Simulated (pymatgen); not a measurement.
# X-ray and neutron powder patterns of SrSi₂

SrSi₂, cubic, space group P4₁32 (No. 213); a = 6.535 Å. Both patterns were computed from this one structure by kinematic theory, for Cu Kα radiation (1.5418 Å) and neutrons of 1.909 Å (nuclear scattering alone). The axis d doesn’t depend on the wavelength, so lines of the same planes stand at the same place.

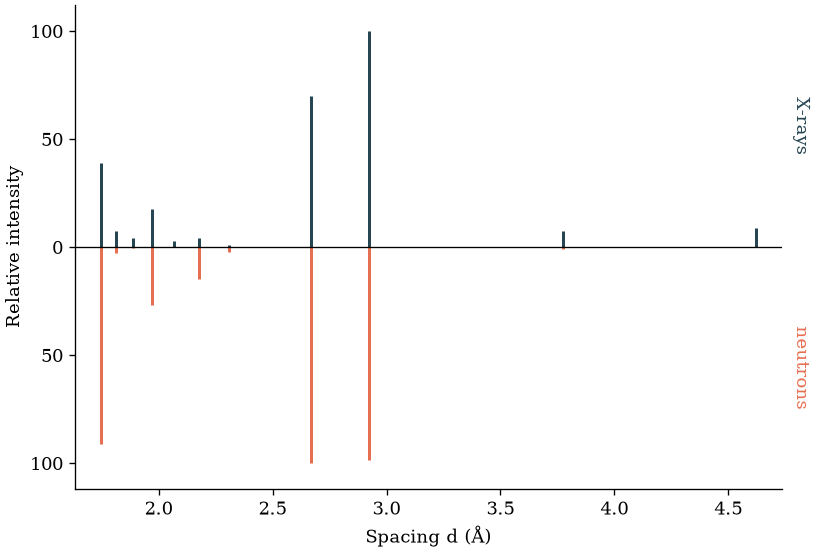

In the range that both cover, (210) (d = 2.922 Å) is the strongest line with X-rays and (211) (d = 2.668 Å) with neutrons. (321) goes from 39 % with X-rays to 91 % with neutrons. X-rays scatter from electrons, so Sr with 38 of them outweighs Si with 14, and the atoms' scattering falls off towards small d. Neutrons scatter from nuclei, without such a fall-off, and with scattering lengths that have nothing to do with the number of electrons: 7.0 fm for Sr and 4.1 fm for Si. The X-ray pattern was computed with the atoms at rest, the neutron pattern with B factors of 0.9 to 1.1 Å². Both patterns are scaled to their strongest line in the range shown; lines under about 0.5 % are missing.

Wall times of the underlying runs (pymatgen, SrSi2), all on 1 thread of Arm Neoverse V2, shared host:

| run | wall time |
| --- | --- |
| X-ray powder pattern | 1.4 s |
| neutron powder pattern | 1.4 s |
